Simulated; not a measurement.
# Geometry relaxation, with input and output: ScCl (part 1 of 2)

The run: geometry relaxation of ScCl (R-3m, 4 atoms in the cell). Method and program: DFT r2SCAN, scalar-relativistic, plane waves, PAW, no spin polarisation.

The structure derives from an entry of the Crystallography Open Database.

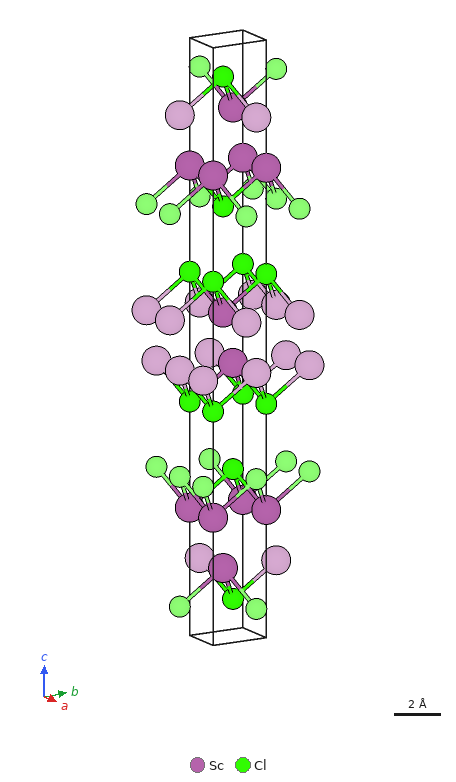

**Figure 1.** The starting structure (ball-and-stick view of the cell 3 times as large as that of the calculation, set on its symmetry axes, seen slightly off an axis; neighbours outside the cell are drawn fainter). An atom can appear more than once, as a periodic image.

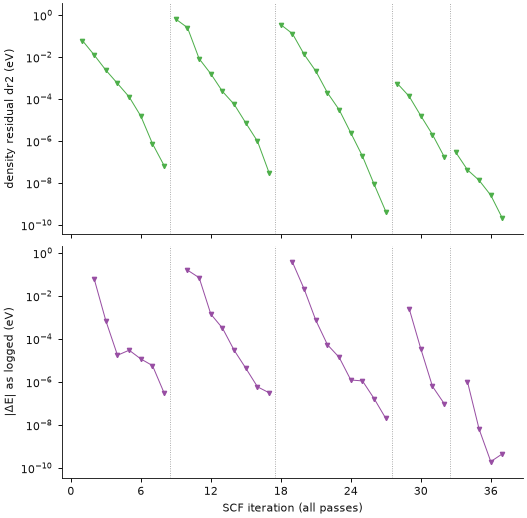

**Figure 2.** Convergence of the self-consistent field: density residual dr2 and size of the energy change against the SCF iteration. The dotted lines part the SCF passes of the relaxation: geometry steps, rejected trials and re-solves on a re-selected basis. The 5 passes take 5 to 10 iterations each, 37 in all.

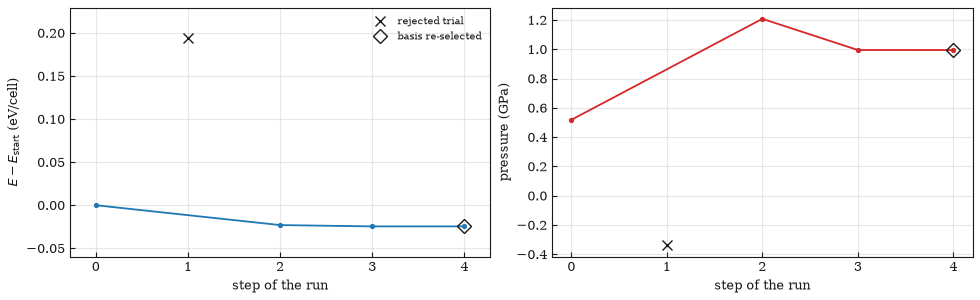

**Figure 3.** Progress of the relaxation, step by step (the first geometry is step 0 here and step 1 in the log).

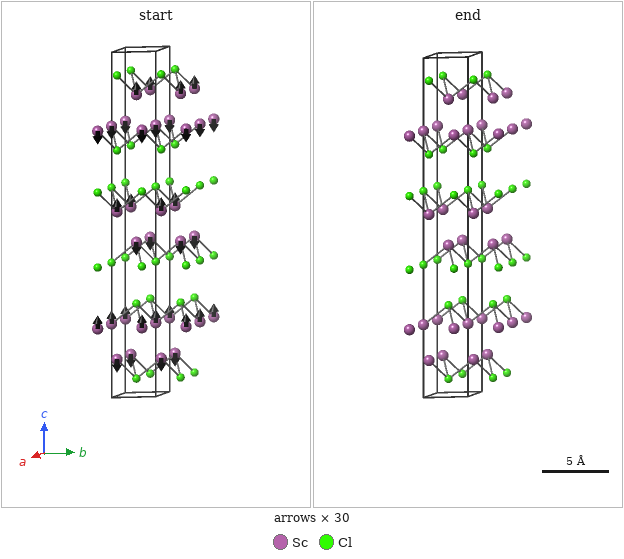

**Figure 4.** Before (left) and after (right) the relaxation, at one scale (ball-and-stick view of the cell 3 times as large as that of the calculation, set on its symmetry axes, repeated 2 × 2 × 1, seen slightly off an axis). The black arrows give the displacements (without the part carried along by the change of the cell), magnified 30 times. The energy falls by 24.6 meV per cell of the calculation in 3 geometry steps. Largest force component: 0.47 eV/Å at the start, 0.0022 eV/Å at the end. Pressure: 0.52 GPa at the start and 0.99 GPa at the end. The line search rejected the trial step at point 1 (counted from 0) and went back. The largest moves relative to the cell, 0.035 Å, are those of Sc1 and Sc2. By element the largest moves are Sc 0.035 Å, Cl 0.004 Å. The drawn cell changes at constant volume: a = b 3.473 → 3.502 Å (+0.8 %), c 26.710 → 26.276 Å (−1.6 %). Among the contacts that change: Sc1–Cl4 2.593 → 2.565 Å. The space group stays R-3m (No. 166). A last SCF at the same geometry on a re-selected plane-wave basis shifts the energy by +0.0 meV per cell of the calculation. (Atoms are counted from 1 in the order of the input.)

The input and output of the run follow.

Input file
```yaml
crystal:
  lattice:
    - [1.7365010094, 1.0025693252, 8.9033309873]
    - [-1.7365010094, 1.0025693252, 8.9033309873]
    - [0.0, -2.0051386505, 8.9033309873]
  atoms:
    - { symbol: Sc, position: [0.2137, 0.2137, 0.2137] }
    - { symbol: Sc, position: [0.7863, 0.7863, 0.7863] }
    - { symbol: Cl, position: [0.3914, 0.3914, 0.3914] }
    - { symbol: Cl, position: [0.6086, 0.6086, 0.6086] }
basis:
  ecutwfc: 500
  ecutrho_ratio: 4
kpoints:
  mp_grid: { grid: [12, 12, 12] }
hamiltonian:
  xc: r2scan
scf:
  occupations: { method: gaussian, width: 0.05 }
output:
  forces: true
  stress: true
  eigenvalues: true
relax:
  f_tol: 0.02
  max_steps: 40
  cell: { stress_tol: 0.2, fix: [volume] }
```

Command:
```bash
dft run input.yaml --threads 4 --pin off --max-ram 9216MiB --backend cpu --events-out ev --progress --plain --runs-dir out
```

The program's output
```
basis.fft_grid_basis auto: the FFT boxes are laid along the combinations [[1, 0, -1], [0, 1, -1], [0, 0, 1]] of the cell's own vectors, 3.473, 3.473 and 9.126 Å long. The dense box has 27×27×72 points. Along the cell's own vectors, as sized, it would have 72×72×72, 7.11 times as many. Of the 12 symmetry operations that the crystal satisfies within crystal.symmetry.tolerance (time reversal apart; of a slab, those that keep its plane) the dense box along the cell's own vectors carries 12, and the one as laid loses 8 of those. basis.fft_grid_basis: typed keeps the cell's own vectors: state it where this run's energies or levels are differenced outside the engine with another run's, or held beside a run that keeps those vectors.
Engine: dft, aarch64-unknown-linux-gnu
Pseudopotentials: kind: paw
Pseudopotential: Sc, paw, valence charge 11, recommended cutoff 500 eV (meta_gga), Sc.paw
Pseudopotential: Cl, paw, valence charge 7, recommended cutoff 500 eV (meta_gga), Cl.paw
Functional definition: r2SCAN
  parameter k0 = 0.174
  parameter k1 = 0.065
  parameter a1 = 4.9479
  exchange = r2scan_x(k0 = k0, k1 = k1, a1 = a1)
  correlation = r2scan_c
Crystal: 4 atoms, lattice volume = 93.002 Å³
Basis set: ecut = 500 eV, 2343 PW (Γ), FFT grids on a1−a3, a2−a3, a3, exchange–correlation on 108×108×288 points (64 copies of the dense FFT grid, shifted against one another)
Bands: 22, of which v1, the nominal top of the filled ones, is band 18 counted from 1 (17 counted from 0)
Symmetry: 12 space group operations
Space group: R-3m (ITA 166), of the structure as read, at distance tolerance 4.5e-5 Å
k-points: 189 of 1728
Non-local potential: Sc, projectors of the file, l = 0: 3, l = 1: 2, l = 2: 3, l = 3: 1
Non-local potential: Cl, projectors of the file, l = 0: 2, l = 1: 2, l = 2: 2
PAW form: soft (Blöchl's): semilocal exchange-correlation on the pseudo side does not see the compensation charge
PAW frozen core: Sc, regenerated for the run's functional (the file was generated under x = pbe(κ = 0.804, μ = 0.2195149727645171), c = pbe(β = 0.06672455060314922))
PAW frozen core: Cl, regenerated for the run's functional (the file was generated under x = pbe(κ = 0.804, μ = 0.2195149727645171), c = pbe(β = 0.06672455060314922))
PAW one-centre angular grid: Sc, 590 points (default); XC on 160 Gauss nodes
PAW one-centre angular grid: Cl, 302 points (default); XC on 160 Gauss nodes
Initial density: superposition of atomic densities (neutral atoms: chi_scale 0, normalization atom), corrected by the library's trained network
Initial wavefunctions: pseudopotential atomic-orbital guess
Functional: x = r2scan, c = r2scan; τ floored in thin density (d = 2e-4 eV/Å³)
SCF iter   1: F=—  HF=-6454.663927 eV  |F-HF|=—  |Δ(HF+E_count)|=         —  Δρ=8.57e-3  dr2=6.25e-2  dr2_τ=1.92e-2  ethr=1.77e-3  ⟨swp⟩=4.4  Hψ=18779  notcnv=0
preconditioner: auto → LDOS  [metal: Δε(μ)=0.002 eV  Ē_g=5.976 eV  σ=0.050 eV  W_gap=0.03  n_scr=24 (ndim 8)  ℏωp=15.4 eV  f_vac=0.037  D(μ)=12.09/eV (n_scr^D=180)  β→1.0]
SCF iter   2: F=—  HF=-6454.727397 eV  |F-HF|=—  |Δ(HF+E_count)|=   6.35e-2  Δρ=3.51e-3  dr2=1.30e-2  dr2_τ=1.41e-3  ethr=1.74e-4  ⟨swp⟩=3.0  Hψ=10433  notcnv=0  defer=1
SCF iter   3: F=—  HF=-6454.726677 eV  |F-HF|=—  |Δ(HF+E_count)|=   7.20e-4  Δρ=1.14e-3  dr2=2.46e-3  dr2_τ=3.88e-5  ethr=3.61e-5  ⟨swp⟩=2.0  Hψ=8252  notcnv=0  defer=1
SCF iter   4: F=—  HF=-6454.726659 eV  |F-HF|=—  |Δ(HF+E_count)|=   1.78e-5  Δρ=4.28e-4  dr2=5.70e-4  dr2_τ=1.28e-5  ethr=6.84e-6  ⟨swp⟩=3.0  Hψ=7422  notcnv=0  defer=1
SCF iter   5: F=—  HF=-6454.726629 eV  |F-HF|=—  |Δ(HF+E_count)|=   3.06e-5  Δρ=2.80e-4  dr2=1.30e-4  dr2_τ=3.50e-6  ethr=1.58e-6  ⟨swp⟩=2.0  Hψ=7042  notcnv=0  defer=1
SCF iter   6: F=—  HF=-6454.726617 eV  |F-HF|=—  |Δ(HF+E_count)|=   1.20e-5  Δρ=8.87e-5  dr2=1.58e-5  dr2_τ=1.77e-7  ethr=3.62e-7  ⟨swp⟩=2.1  Hψ=6678  notcnv=0  defer=1
SCF iter   7: F=—  HF=-6454.726623 eV  |F-HF|=—  |Δ(HF+E_count)|=   5.89e-6  Δρ=3.10e-5  dr2=7.63e-7  dr2_τ=7.87e-8  ethr=4.38e-8  ⟨swp⟩=2.5  Hψ=7027  notcnv=0  defer=1
SCF iter   8: F=-6454.726623 eV  HF=-6454.726623 eV  |F-HF|=6.17e-8  |Δ(HF+E_count)|=   3.11e-7  Δρ=8.60e-6  dr2=6.87e-8  dr2_τ=2.67e-9  ethr=2.78e-10  ⟨swp⟩=3.3  Hψ=19269  notcnv=0
SCF 1 converged in 8 iterations: F = -6454.726623 eV  dr2 = 6.87e-8
  greatest PAW one-centre occupation: 0.998 electrons in one spin orbital (limit 2), on the Sc atom at site 1 (counted from 0), in its partial waves of l = 0
relax step   1: F+E_penalty+E_count = -6454.72662319 eV  Δ(F+E_penalty+E_count) = +0.000e0 eV  max|allowed force component| = 4.685e-1 eV/Å  Δτ_max = 0.0000 Å  P = +0.518 GPa  Ω = 93.002 Å³  fix = [volume]  reactions: volume +0.518 GPa  (8 SCF iters, dr2 threshold 1.00e-7 eV, accepted)
Basis set: ecut = 500 eV, 2361 PW (Γ), FFT grids on a1−a3, a2−a3, a3, exchange–correlation on 108×108×288 points (64 copies of the dense FFT grid, shifted against one another)
Initial density: handed on by an earlier stage of this run
Initial wavefunctions: those handed on with the density
iter 1 solved again at ethr=1.84e-3 eV; its pass at ethr=3.10e-3 eV (dr2=6.61e-1 eV) is discarded
SCF iter   1: F=—  HF=-6454.440597 eV  |F-HF|=—  |Δ(HF+E_count)|=         —  Δρ=1.77e-2  dr2=6.66e-1  dr2_τ=4.48e0  ethr=1.84e-3  ⟨swp⟩=1.0  Hψ=29228  notcnv=0
preconditioner: auto → LDOS  [metal: Δε(μ)=0.006 eV  Ē_g=6.054 eV  σ=0.050 eV  W_gap=0.06  n_scr=24 (ndim 8)  ℏωp=15.4 eV  f_vac=0.013  D(μ)=9.03/eV (n_scr^D=124)  β→1.0]
SCF iter   2: F=—  HF=-6454.602298 eV  |F-HF|=—  |Δ(HF+E_count)|=   1.62e-1  Δρ=1.39e-2  dr2=2.60e-1  dr2_τ=1.10e-2  ethr=1.84e-3  ⟨swp⟩=3.1  Hψ=8631  notcnv=0
SCF iter   3: F=—  HF=-6454.530266 eV  |F-HF|=—  |Δ(HF+E_count)|=   7.20e-2  Δρ=2.77e-3  dr2=8.58e-3  dr2_τ=4.03e-4  ethr=7.23e-4  ⟨swp⟩=2.1  Hψ=8168  notcnv=0  defer=2
SCF iter   4: F=—  HF=-6454.531726 eV  |F-HF|=—  |Δ(HF+E_count)|=   1.46e-3  Δρ=9.05e-4  dr2=1.64e-3  dr2_τ=5.87e-5  ethr=2.38e-5  ⟨swp⟩=2.0  Hψ=7700  notcnv=0  defer=2
SCF iter   5: F=—  HF=-6454.532049 eV  |F-HF|=—  |Δ(HF+E_count)|=   3.24e-4  Δρ=3.35e-4  dr2=2.37e-4  dr2_τ=5.27e-6  ethr=4.55e-6  ⟨swp⟩=2.0  Hψ=5678  notcnv=0  defer=2
SCF iter   6: F=—  HF=-6454.532080 eV  |F-HF|=—  |Δ(HF+E_count)|=   3.05e-5  Δρ=1.43e-4  dr2=5.77e-5  dr2_τ=9.59e-7  ethr=6.58e-7  ⟨swp⟩=2.0  Hψ=5676  notcnv=0  defer=2
SCF iter   7: F=—  HF=-6454.532084 eV  |F-HF|=—  |Δ(HF+E_count)|=   4.43e-6  Δρ=8.05e-5  dr2=7.42e-6  dr2_τ=2.63e-7  ethr=1.60e-7  ⟨swp⟩=2.0  Hψ=5753  notcnv=0  defer=2
SCF iter   8: F=—  HF=-6454.532084 eV  |F-HF|=—  |Δ(HF+E_count)|=   6.07e-7  Δρ=2.83e-5  dr2=9.97e-7  dr2_τ=3.11e-8  ethr=2.06e-8  ⟨swp⟩=2.0  Hψ=6768  notcnv=0  defer=2
SCF iter   9: F=-6454.532084 eV  HF=-6454.532084 eV  |F-HF|=7.02e-10  |Δ(HF+E_count)|=   3.20e-7  Δρ=4.97e-6  dr2=3.09e-8  dr2_τ=1.33e-9  ethr=1.11e-9  ⟨swp⟩=6.4  Hψ=18465  notcnv=0
SCF 2 converged in 9 iterations: F = -6454.532084 eV  dr2 = 3.09e-8
relax step   2: F+E_penalty+E_count = -6454.53208408 eV  Δ(F+E_penalty+E_count) = +1.945e-1 eV  max|allowed force component| = 1.104e0 eV/Å  Δτ_max = 0.1944 Å  P = -0.338 GPa  Ω = 93.002 Å³  energy of the carried Pulay correction = -4.806e-18 eV  fix = [volume]  (9 SCF iters, dr2 threshold 4.00e-7 eV, rejected (line search))
Basis set: ecut = 500 eV, 2359 PW (Γ), FFT grids on a1−a3, a2−a3, a3, exchange–correlation on 108×108×288 points (64 copies of the dense FFT grid, shifted against one another)
iter 1 solved again at ethr=1.00e-3 eV; its pass at ethr=3.10e-3 eV (dr2=3.61e-1 eV) is discarded
```

The r2SCAN fixed-volume relaxation behind this (4 atoms in its input) took 73 s of wall time on 4 threads of Arm Neoverse V1, with a peak memory of 0.93 GiB. The host was shared with other jobs. The program was a development build.
